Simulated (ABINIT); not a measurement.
# Beyond one shot: MgF2 (Sellaite)

Wanted: G0W0 and self-consistent gaps of MgF2 (Sellaite), with the cost of the cycles.

Calculated with ABINIT 10.8.3; PBE and many-body steps on it, plane waves.

**1. The structure**

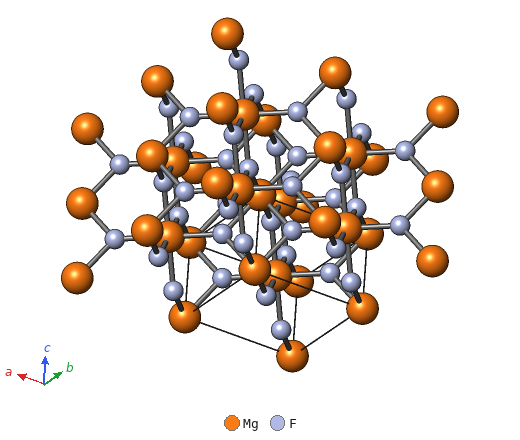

Start, viewed from a free direction; magnesium orange, fluorine light blue. 2×2×2 cells are drawn. Some periodic images of atoms are drawn too.

The cell and positions come from the Crystallography Open Database and are kept as given unless a step says otherwise.

**2. Empty states on the mesh, 4×4×4 mesh, 73 bands**

This step: ABINIT 10.8.3; DFT, PBE, plane waves, norm-conserving pseudopotentials.

The sums over transitions need many empty states on a uniform mesh; this step solves for them.

run.abi

```
acell 3*1.0 Angstrom
rprim 
  4.625000000000 0.000000000000 0.000000000000
  0.000000000000 4.625000000000 0.000000000000
  0.000000000000 0.000000000000 3.052000000000
ntypat 2
znucl 12 9
natom 6
typat 1 1 2 2 2 2
xred 
  0.000000000000 0.000000000000 0.000000000000
  0.500000000000 0.500000000000 0.500000000000
  0.303000000000 0.303000000000 0.000000000000
  0.197000000000 0.803000000000 0.500000000000
  0.697000000000 0.697000000000 0.000000000000
  0.803000000000 0.197000000000 0.500000000000
pp_dirpath "pseudos"
pseudos "Mg.upf, F.upf"
ecut 38
ngkpt 4 4 4
nshiftk 1
shiftk 0 0 0
kptopt 1
chksymbreak 0
iscf -2
irdden 1
istwfk *1
nband 73
nbdbuf 6
tolwfr 1e-09
nstep 60
prtvol 0
indata_prefix "in"
outdata_prefix "out"
tmpdata_prefix "tmp"
```

Launch:

```bash
OMP_NUM_THREADS=1 mpirun -n 4 abinit run.abi > log
```

Numbers of over 12 decimals in the logs are rounded to 6 here.

Log:

```text
.Version 10.8.3 of ABINIT. v10.8.2 released Aug 2026.

 Symmetries : space group P4_2/m n m (#136); Bravais tP (primitive tetrag.)
[... echo of the input left out ...]
== DATASET  1 ==================================================================
-   mpi_nproc: 4, omp_nthreads: 1 (-1 if OMP is not activated)

--- !DatasetInfo
iteration_state: {dtset: 1, }
dimensions: {natom: 6, nkpt: 18, mband: 73, nsppol: 1, nspinor: 1, nspden: 1, mpw: 4960, }
cutoff_energies: {ecut:  38.0, pawecutdg:  -1.0, }
[...]
1.39222    1.41490    1.41490    1.43053    1.43881    1.48100    1.49167    1.50396
   1.51238    1.51238    1.53911    1.59574    1.59574    1.68597    1.71933    1.76466
   1.76539
 prteigrs : prtvol=0 or 1, do not print more k-points.

== END DATASET(S) ==============================================================
================================================================================

 -outvars: echo values of variables after computation  --------
            nband          73
             nkpt          18
          spgroup         136
 [... the other variables as echoed above ...]

 Calculation completed.
```

The job ended after 30 s (4 MPI ranks of AMD EPYC 9R45, shared host; peak memory 0.41 GiB; 2 min of CPU time).

Numbers from this step:

```yaml
gap: 7.152 eV
k_of_the_valence_top: 0, 0, 0
k_of_the_conduction_bottom: 0, 0, 0
least_direct_gap: 7.152 eV
k_points_computed: 18
lowest_point_of_the_top_converged_band_above_the_valence_top: 41.81 eV
```

On this mesh the gap is 7.152 eV.

The density comes from a self-consistent run that is not shown.

**3. Screening, 4×4×4 mesh, 67 bands, screening to 106.1 eV**

The RPA dielectric matrix is built and inverted for each q.

This step: RPA screening on PBE, plane waves, norm-conserving pseudopotentials.

run.abi: that of step 2 with these lines changed.

```diff
@@ -24,10 +24,11 @@
 chksymbreak 0
-iscf -2
-irdden 1
 istwfk *1
-nband 73
-nbdbuf 6
-tolwfr 1e-09
-nstep 60
-prtvol 0
+occopt 1
+irdwfk 1
+optdriver 3
+nband 67
+ecuteps 3.9
+inclvkb 2
+awtr 1
+symchi 1
 indata_prefix "in"
```

Log:

```text
.Version 10.8.3 of ABINIT. v10.8.2 released Aug 2026.

 Symmetries : space group P4_2/m n m (#136); Bravais tP (primitive tetrag.)
[... echo of the input left out ...]
== DATASET  1 ==================================================================
-   mpi_nproc: 4, omp_nthreads: 1 (-1 if OMP is not activated)

--- !DatasetInfo
iteration_state: {dtset: 1, }
dimensions: {natom: 6, nkpt: 18, mband: 67, nsppol: 1, nspinor: 1, nspden: 1, mpw: 4960, }
cutoff_energies: {ecut:  38.0, pawecutdg:  -1.0, }
electrons: {nelect:   4.80000000E+01, charge:   0.00000000E+00, occopt:   1.00000000E+00, tsmear:   1.00000000E-02, }

 SCREENING: Calculation of the susceptibility and dielectric matrices

 Based on a program developped by R.W. Godby, V. Olevano, G. Onida, and L. Reining.
 Incorporated in ABINIT by V. Olevano, G.-M. Rignanese, and M. Torrent.
.Using double precision arithmetic ; gwpc =  8

[... cell and pseudopotentials left out ...]
--------------------------------------------------------------------------------

 ==== K-mesh for the wavefunctions ====
 Number of points in the irreducible wedge :    18
[... list of points left out ...]
 Together with 16 symmetry operations and time-reversal symmetry
 yields    64 points in the full Brillouin Zone.

 ==== Q-mesh for the screening function ====
 Number of points in the irreducible wedge :    18
[... list of points left out ...]
 Together with 16 symmetry operations and time-reversal symmetry
 yields    64 points in the full Brillouin Zone.

 setmesh: FFT mesh size selected  =    32x   32x   24
          total number of points  =        24576

 vcoul_init : cutoff-mode = AUXILIARY_FUNCTION
 q-points for optical limit:   1
     1)      0.000010    0.000020    0.000030

- screening: taking advantage of time-reversal symmetry
- Maximum band index for partially occupied states nbvw = 24
- Remaining bands to be divided among processors   nbcw = 43
- Number of bands treated by each node ~10

 Number of electrons calculated from density =   48.0000; Expected =   48.0000
 average of density, n =  0.108952
 r_s =    1.2988
 omega_plasma =   31.8401 [eV]

 calculating chi0 at frequencies [eV] :
  1    0.000000E+00    0.000000E+00
  2    0.000000E+00    3.184006E+01

--------------------------------------------------------------------------------
  q-point number  1        q = ( 0.000000, 0.000000, 0.000000) [r.l.u.]
--------------------------------------------------------------------------------
[... chi0 elements left out ...]
 For q-point:  0.000010 0.000020 0.000030
  dielectric constant =   1.9251
  dielectric constant without local fields =   2.0002

  Average fulfillment of the sum rule on Im[epsilon] for q-point    1 :     28.06  [%]
[... wings left out ...]
  q-point number  2        q = ( 0.250000, 0.000000, 0.000000) [r.l.u.]
--------------------------------------------------------------------------------
[... chi0 elements left out ...]
  Average fulfillment of the sum rule on Im[epsilon] for q-point    2 :     39.86  [%]

 [... 16 further q-points ...]
```

The job ended after 3 min (4 MPI ranks; peak memory 1.5 GiB; 12 min of CPU time).

This step gave:

```
ε∞ with local fields, on this mesh, along the program's q direction : 1.925
the same without local fields                                       : 2.000
plasma frequency                                                    : 31.84 eV
plane waves in the screening matrix                                 : 161
```

Local fields lower ε∞ by 4 %. On a Γ-centred mesh this coarse the value itself is usually too large, while a short band sum pulls it down.

**4. G0W0**

The self-energy is evaluated for the states that the input lists, and the levels follow from it, in one-shot runs by the linearised quasiparticle equation.

This step: G0W0 on PBE, plane waves, norm-conserving pseudopotentials.

run.abi: that of step 3 with these lines changed.

```diff
@@ -27,8 +27,15 @@
 irdwfk 1
-optdriver 3
+optdriver 4
 nband 67
+gwcalctyp 0
+ecutsigx 38
+symsigma 1
+nkptgw 1
+kptgw 
+  0.0000000000 0.0000000000 0.0000000000
+bdgw 
+  22 27
 ecuteps 3.9
-inclvkb 2
-awtr 1
-symchi 1
+irdscr 1
+ppmodel 1
 indata_prefix "in"
```

Log:

```text
.Version 10.8.3 of ABINIT. v10.8.2 released Aug 2026.

 Symmetries : space group P4_2/m n m (#136); Bravais tP (primitive tetrag.)
[... echo of the input left out ...]
== DATASET  1 ==================================================================
-   mpi_nproc: 4, omp_nthreads: 1 (-1 if OMP is not activated)

--- !DatasetInfo
iteration_state: {dtset: 1, }
dimensions: {natom: 6, nkpt: 18, mband: 67, nsppol: 1, nspinor: 1, nspden: 1, mpw: 4960, }
cutoff_energies: {ecut:  38.0, pawecutdg:  -1.0, }
electrons: {nelect:   4.80000000E+01, charge:   0.00000000E+00, occopt:   1.00000000E+00, tsmear:   1.00000000E-02, }

 SIGMA: Calculation of the GW corrections

 Based on a program developped by R.W. Godby, V. Olevano, G. Onida, and L. Reining.
 Incorporated in ABINIT by V. Olevano, G.-M. Rignanese, and M. Torrent.
.Using double precision arithmetic ; gwpc =  8

[... cell and pseudopotentials left out ...]
--------------------------------------------------------------------------------

 ==== K-mesh for the wavefunctions ====
 Number of points in the irreducible wedge :    18
[... list of points left out ...]
 Together with 16 symmetry operations and time-reversal symmetry
 yields    64 points in the full Brillouin Zone.

 ==== Q-mesh for screening function ====
 Number of points in the irreducible wedge :    18
[... list of points left out ...]
 Together with 16 symmetry operations and time-reversal symmetry
 yields    64 points in the full Brillouin Zone.

 vcoul_init : cutoff-mode = AUXILIARY_FUNCTION
 q-points for optical limit:   1
     1)      0.000010    0.000020    0.000030
 setmesh: FFT mesh size selected  =    50x   50x   36
          total number of points  =        90000

 Number of electrons calculated from density =   48.0000; Expected =   48.0000
 average of density, n =  0.108952
 r_s =    1.2988
 omega_plasma =   31.8401 [eV]

 === KS Band Gaps ===
  >>>> For spin  1
   Minimum direct gap =   7.1515 [eV], located at k-point      :   0.0000  0.0000  0.0000
   Fundamental gap    =   7.1515 [eV], Top of valence bands at :   0.0000  0.0000  0.0000
                                       Bottom of conduction at :   0.0000  0.0000  0.0000
 SIGMA fundamental parameters:
 PLASMON POLE MODEL  1
 number of plane-waves for SigmaX                 4905
 number of plane-waves for SigmaC and W            161
 number of plane-waves for wavefunctions          4905
 number of bands                                    67
 number of independent spin polarizations            1
 number of spinorial components                      1
 number of k-points in IBZ                          18
 number of q-points in IBZ                          18
 number of symmetry operations                      16
 number of k-points in BZ                           64
 number of q-points in BZ                           64
 number of frequencies for dSigma/dE                 9
 frequency step for dSigma/dE [eV]                0.25
 number of omega for Sigma on real axis              0
 max omega for Sigma on real axis  [eV]           0.00
 zcut for avoiding poles [eV]                     0.10

 EPSILON^-1 parameters (SCR file):
 dimension of the eps^-1 matrix on file            161
 dimension of the eps^-1 matrix used               161
 number of plane-waves for wavefunctions          4905
 number of bands                                    67
 number of q-points in IBZ                          18
 number of frequencies                               2
 number of real frequencies                          1
 number of imag frequencies                          1

 matrix elements of self-energy operator (all in [eV])

 Perturbative Calculation

--- !SelfEnergy_ee
iteration_state: {dtset: 1, }
kpoint     : [   0.000,    0.000,    0.000, ]
spin       : 1
KS_gap     :    7.151
QP_gap     :   11.273
Delta_QP_KS:    4.122
data: !SigmaeeData |
     Band     E0 <VxcDFT>   SigX SigC(E0)      Z dSigC/dE  Sig(E)    E-E0       E
       22  -0.260 -23.179 -30.856   4.892   0.836  -0.196 -25.507  -2.328  -2.587
       23  -0.260 -23.179 -30.856   4.892   0.836  -0.196 -25.507  -2.328  -2.587
       24   0.068 -23.230 -31.033   4.996   0.835  -0.198 -25.573  -2.343  -2.275
       25   7.219 -11.043  -6.580  -2.492   0.902  -0.108  -9.264   1.779   8.998
       26  12.373 -10.209  -5.029  -2.735   0.900  -0.111  -8.007   2.202  14.575
       27  12.373 -10.209  -5.029  -2.735   0.900  -0.111  -8.007   2.202  14.575

== END DATASET(S) ==============================================================
================================================================================

 -outvars: echo values of variables after computation  --------
           etotal      0.0000000000E+00
            nband          67
             nkpt          18
          spgroup         136
 [... the other variables as echoed above ...]

 Calculation completed.
```

The job ended after 6.3 s (4 MPI ranks; peak memory 1.2 GiB; 24 s of CPU time).

This step gave:

```
G0W0 gap on the points computed              : 11.27 eV
starting gap on the mesh                     : 7.152 eV
k of the valence top                         : 0, 0, 0
k of the conduction bottom                   : 0, 0, 0
Z at the valence top                         : 0.835
Z at the conduction bottom                   : 0.902
least direct G0W0 gap on the computed points : 11.27 eV
```

The gap on the mesh goes from 7.15 eV to 11.27 eV, a correction of +4.12 eV.

**5. evGW0, cycle 1**

This step: evGW0 on PBE, plane waves, norm-conserving pseudopotentials.

run.abi: that of step 4 with these lines changed.

```diff
@@ -29,10 +29,44 @@
 nband 67
-gwcalctyp 0
+gwcalctyp 10
 ecutsigx 38
 symsigma 1
-nkptgw 1
+nkptgw 18
 kptgw 
   0.0000000000 0.0000000000 0.0000000000
+  0.2500000000 0.0000000000 0.0000000000
+  0.5000000000 0.0000000000 0.0000000000
+  0.2500000000 0.2500000000 0.0000000000
+  0.5000000000 0.2500000000 0.0000000000
+  0.5000000000 0.5000000000 0.0000000000
+  0.0000000000 0.0000000000 0.2500000000
+  0.2500000000 0.0000000000 0.2500000000
+  0.5000000000 0.0000000000 0.2500000000
+  0.2500000000 0.2500000000 0.2500000000
+  0.5000000000 0.2500000000 0.2500000000
+  0.5000000000 0.5000000000 0.2500000000
+  0.0000000000 0.0000000000 0.5000000000
+  0.2500000000 0.0000000000 0.5000000000
+  0.5000000000 0.0000000000 0.5000000000
+  0.2500000000 0.2500000000 0.5000000000
+  0.5000000000 0.2500000000 0.5000000000
+  0.5000000000 0.5000000000 0.5000000000
 bdgw 
-  22 27
+  13 30
+  13 30
+  13 30
+  13 30
+  13 30
+  13 30
+  13 30
+  13 30
+  13 30
+  13 30
+  13 30
+  13 30
+  13 30
+  13 30
+  13 30
+  13 30
+  13 30
+  13 30
 ecuteps 3.9
```

Log:

```text
.Version 10.8.3 of ABINIT. v10.8.2 released Aug 2026.

 Symmetries : space group P4_2/m n m (#136); Bravais tP (primitive tetrag.)
[... echo of the input left out ...]
== DATASET  1 ==================================================================
-   mpi_nproc: 4, omp_nthreads: 1 (-1 if OMP is not activated)

--- !DatasetInfo
iteration_state: {dtset: 1, }
dimensions: {natom: 6, nkpt: 18, mband: 67, nsppol: 1, nspinor: 1, nspden: 1, mpw: 4960, }
cutoff_energies: {ecut:  38.0, pawecutdg:  -1.0, }
electrons: {nelect:   4.80000000E+01, charge:   0.00000000E+00, occopt:   1.00000000E+00, tsmear:   1.00000000E-02, }

 SIGMA: Calculation of the GW corrections

 Based on a program developped by R.W. Godby, V. Olevano, G. Onida, and L. Reining.
 Incorporated in ABINIT by V. Olevano, G.-M. Rignanese, and M. Torrent.
.Using double precision arithmetic ; gwpc =  8

[... cell and pseudopotentials left out ...]
--------------------------------------------------------------------------------

 ==== K-mesh for the wavefunctions ====
 Number of points in the irreducible wedge :    18
[... list of points left out ...]
 Together with 16 symmetry operations and time-reversal symmetry
 yields    64 points in the full Brillouin Zone.

 ==== Q-mesh for screening function ====
 Number of points in the irreducible wedge :    18
[... list of points left out ...]
 Together with 16 symmetry operations and time-reversal symmetry
 yields    64 points in the full Brillouin Zone.

 vcoul_init : cutoff-mode = AUXILIARY_FUNCTION
 q-points for optical limit:   1
     1)      0.000010    0.000020    0.000030
 setmesh: FFT mesh size selected  =    50x   50x   36
          total number of points  =        90000

 Number of electrons calculated from density =   48.0000; Expected =   48.0000
[...]
spin       : 1
KS_gap     :   13.515
QP_gap     :   18.303
Delta_QP_KS:    4.788
data: !SigmaeeData |
     Band     E_DFT   <VxcDFT>   E(N-1)  <Hhartree>   SigX  SigC[E(N-1)]    Z     dSigC/dE  Sig[E(N)]  DeltaE  E(N)_pert E(N)_diago
[...]
--- !SelfEnergy_ee
iteration_state: {dtset: 1, }
kpoint     : [   0.500,    0.500,    0.500, ]
spin       : 1
KS_gap     :   13.843
QP_gap     :   18.941
Delta_QP_KS:    5.097
data: !SigmaeeData |
     Band     E_DFT   <VxcDFT>   E(N-1)  <Hhartree>   SigX  SigC[E(N-1)]    Z     dSigC/dE  Sig[E(N)]  DeltaE  E(N)_pert E(N)_diago
[...]
29    14.719   -13.377    14.719    28.095    -7.650    -2.565     0.880    -0.137   -10.595     2.781    17.500    17.880
       30    14.719   -13.377    14.719    28.095    -7.650    -2.565     0.880    -0.137   -10.595     2.781    17.500    17.880

 New Fermi energy :        1.185316E-01 Ha ,    3.225409E+00 eV

 === QP Band Gaps ===
  >>>> For spin  1
   Minimum direct gap =  11.9306 [eV], located at k-point      :   0.0000  0.0000  0.0000
   Fundamental gap    =  11.9306 [eV], Top of valence bands at :   0.0000  0.0000  0.0000
                                       Bottom of conduction at :   0.0000  0.0000  0.0000

 writing QP data on file : out_QPS

 Convergence of QP corrections
 >>>>> For spin  1 <<<<<
.  kptgw no:  1; Maximum DeltaE = (  -2.578   0.000) for band index: 18
.  kptgw no:  2; Maximum DeltaE = (  -2.548   0.000) for band index:  1
.  kptgw no:  3; Maximum DeltaE = (  -2.529   0.000) for band index:  2
[...]
.  kptgw no: 17; Maximum DeltaE = (  -2.497  -0.000) for band index:  1
.  kptgw no: 18; Maximum DeltaE = (  -2.474   0.000) for band index:  2

== END DATASET(S) ==============================================================
================================================================================

 -outvars: echo values of variables after computation  --------
           etotal      0.0000000000E+00
            nband          67
             nkpt          18
          spgroup         136
 [... the other variables as echoed above ...]

 Calculation completed.
```

The job ended after 5.7 min (4 MPI ranks; peak memory 2.9 GiB; 23 min of CPU time).

Numbers from this step:

* quasiparticle gap on the mesh: 11.93 eV
* gap of the density functional on the mesh: 7.152 eV
* k of the valence top: 0, 0, 0
* k of the conduction bottom: 0, 0, 0
* Z at the valence top: 0.835
* Z at the conduction bottom: 0.902
* least direct quasiparticle gap on the computed points: 11.93 eV

Against G0W0 in ABINIT (4×4×4 mesh, 67 bands, screening to 106.1 eV, Godby-Needs plasmon pole), the gap moves by +0.658 eV. This first cycle still uses the starting levels; it takes the full correction, at all points of the mesh, and its linearised value is 11.273 eV.

**6. evGW0, cycle 2**

The corrected levels of the last cycle go back in.

run.abi: that of step 5 with these lines changed.

```diff
@@ -74,2 +74,3 @@
 ppmodel 1
+irdqps 1
 indata_prefix "in"
```

Log:

```text
.Version 10.8.3 of ABINIT. v10.8.2 released Aug 2026.

 Symmetries : space group P4_2/m n m (#136); Bravais tP (primitive tetrag.)
[... echo of the input left out ...]
== DATASET  1 ==================================================================
-   mpi_nproc: 4, omp_nthreads: 1 (-1 if OMP is not activated)

--- !DatasetInfo
iteration_state: {dtset: 1, }
dimensions: {natom: 6, nkpt: 18, mband: 67, nsppol: 1, nspinor: 1, nspden: 1, mpw: 4960, }
cutoff_energies: {ecut:  38.0, pawecutdg:  -1.0, }
[...]
.  kptgw no:  3; Maximum DeltaE = (   0.056   0.000) for band index: 18
[...]
.  kptgw no: 17; Maximum DeltaE = (   0.054   0.000) for band index: 17
.  kptgw no: 18; Maximum DeltaE = (   0.044   0.000) for band index: 17

== END DATASET(S) ==============================================================
================================================================================

 -outvars: echo values of variables after computation  --------
           etotal      0.0000000000E+00
            nband          67
             nkpt          18
          spgroup         136
 [... the other variables as echoed above ...]

 Calculation completed.
```

Wall time 5.4 min (4 MPI ranks); peak memory 2.9 GiB.

Numbers from this step:

| Quantity | Value |
| --- | --- |
| quasiparticle gap on the mesh | 11.87 eV |
| gap of the density functional on the mesh | 7.152 eV |
| k of the valence top | 0, 0, 0 |
| k of the conduction bottom | 0, 0, 0 |
| least direct quasiparticle gap on the computed points | 11.87 eV |

Against the cycle before, the gap moves by −0.063 eV.

(Continued in part 2 of 3.)

[Paths, hosts, dates, memory and timing lines, banners, echoed tables and standing remarks are left out of the program output.]

[Logs are printed without paths, hosts, clocks, repeated set-up lines and the standing remarks that a program may print on its own settings, such as how far it seeks lower states.]

[Runs of the session that timed out or met a known fault of the program may be left out.]

[Hosts, paths, dates, database ids (printed as entryN), source tags and the programs' standing remarks are cut or masked in the printed files.]

[G0W0 gaps are taken among the corrected bands and points alone; a level outside them can change the order at an edge.]

[Where the unnamed code stands beside ABINIT at settings called matched, ABINIT's density can come from a denser mesh and the files from another edition; pairs whose starting gaps differed by over 0.03 eV were left out, so agreement reads better than it is.]
